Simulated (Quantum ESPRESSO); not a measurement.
# Band structure of RbCl

RbCl, cubic, space group Fm3̄m (No. 225), with a = 6.579 Å. These bands were computed with PBE in Quantum ESPRESSO (a plane-wave cutoff of 680 eV). Dots are the computed points. Zero is the top of the valence band.

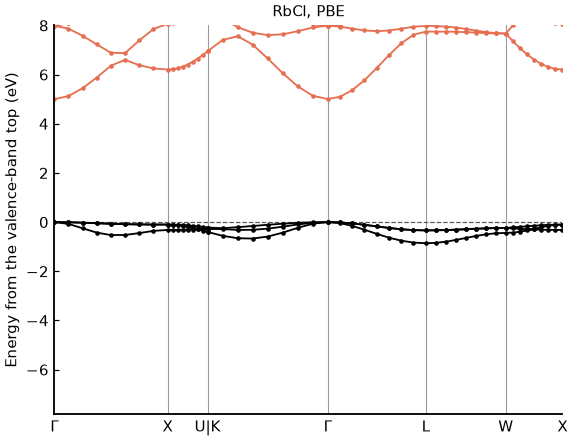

## Exercises

1. Where on the path does the valence band peak?
2. Where does the lowest empty state lie?
3. Is the gap on this path direct, and how large is it?

## Answers

1. At Γ.
2. At Γ.
3. Direct, 5.00 eV.

PBE as a rule gives too small a gap, so the measured one is probably larger.

Measured cost of this study's runs, whether or not they are used above (Quantum ESPRESSO's pw.x, PBE, RbCl, 2 atoms, cutoff 50 Ry), all on 4 MPI ranks of Intel Xeon 6975P-C (Granite Rapids), shared host:

| run | k-mesh | wall time |
| --- | --- | --- |
| SCF | 6×6×6 | 4.1 s |
| bands at fixed density | – | 4 s |

Each time is that of one step. Some steps read the files of earlier runs, which need not all be listed here.

[This study's Quantum ESPRESSO runs used version 7.5.]
